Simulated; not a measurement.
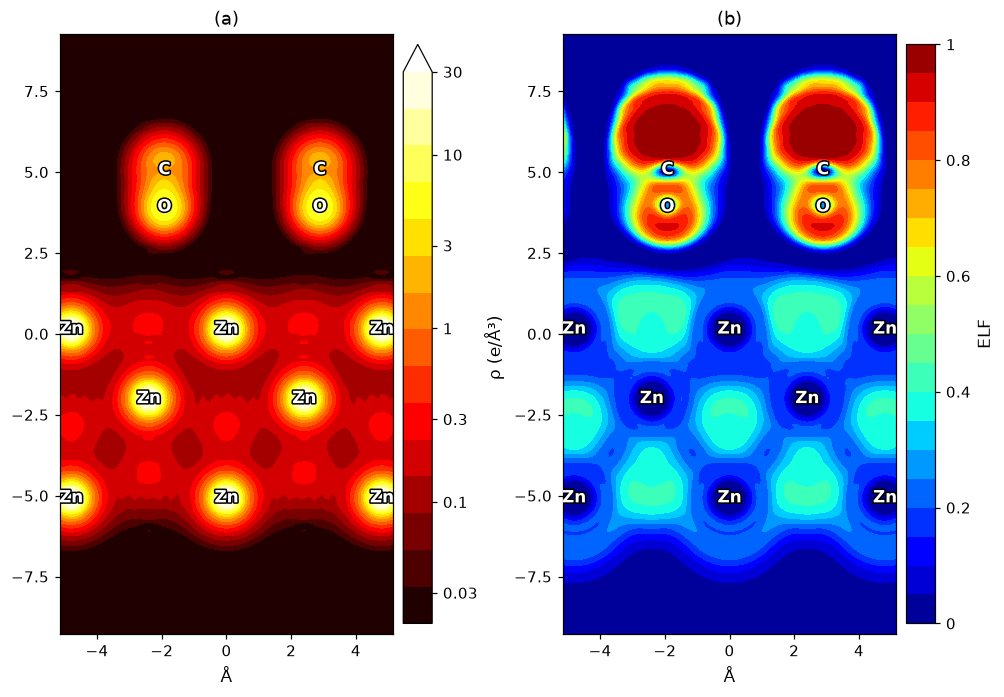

The picture shows: Zn$_{12}$CO (slab). (a) valence charge density (pseudo); (b) electron localisation function on the (100) plane of the calculation cell, a cut from vacuum to vacuum.

Not relaxed (largest force 1.6 eV/Å).

Computed with DFT PBE+D3(BJ), scalar-relativistic, plane waves, PAW.

The calculation's input:

```
crystal:
  lattice:
    - [5.2355063994, 0.0, 0.0]
    - [0.0, 4.8035765005, 0.0]
    - [0.0, 0.0, 24.1411144134]
  atoms:
    - { symbol: Zn, position: [0.0, 0.75, 0.1656924337] }
    - { symbol: Zn, position: [0.5, 0.75, 0.1656924337] }
    - { symbol: Zn, position: [0.25, 0.25, 0.196995059] }
    - { symbol: Zn, position: [0.75, 0.25, 0.196995059] }
    - { symbol: Zn, position: [0.25, 0.75, 0.2596003094] }
    - { symbol: Zn, position: [0.75, 0.75, 0.2596003094] }
    - { symbol: Zn, position: [0.0, 0.25, 0.2927454107] }
    - { symbol: Zn, position: [0.5, 0.25, 0.2927454107] }
    - { symbol: Zn, position: [0.0, 0.75, 0.3817525344] }
    - { symbol: Zn, position: [0.5, 0.75, 0.3817525344] }
    - { symbol: Zn, position: [0.25, 0.25, 0.3890091506] }
    - { symbol: Zn, position: [0.75, 0.25, 0.3890091506] }
    - { symbol: O, position: [0.5, 0.35, 0.538132341] }
    - { symbol: C, position: [0.5, 0.35, 0.5857689157] }
basis:
  ecutwfc: 420
kpoints:
  mp_grid: { grid: [5, 6, 1] }
hamiltonian:
  xc: pbe
  dispersion: d3bj
scf:
  occupations: { method: gaussian, width: 0.1 }
output:
  forces: true
  eigenvalues: true
  write_density: true
  write_potential: true
  elf: true
  volumetric_format: npy
efield:
  axis: 3
  dipole_correction: true
  ramp_width: 0.04
```

Run with:

```sh
dft run input.yaml --threads 4 --pin off --max-ram 12288MiB --backend cpu --events-out ev --progress --plain --runs-dir out
```

> Interpret the plot.

The section cuts through Zn, O and C sites. C–O (1.15 Å): ρ is about 4 e/Å³ halfway; the ELF peaks at about 0.85 between the atoms. The density dies away to nearly zero in the vacuum. The ELF also peaks beside O, away from the bonds: lone-pair regions.

Timing: the PBE+D3(BJ) single point behind this (14 atoms in its input) took 30 s on 4 threads of Arm Neoverse V2, with a peak memory of 1.6 GiB. The host was shared, and the program was a development build.
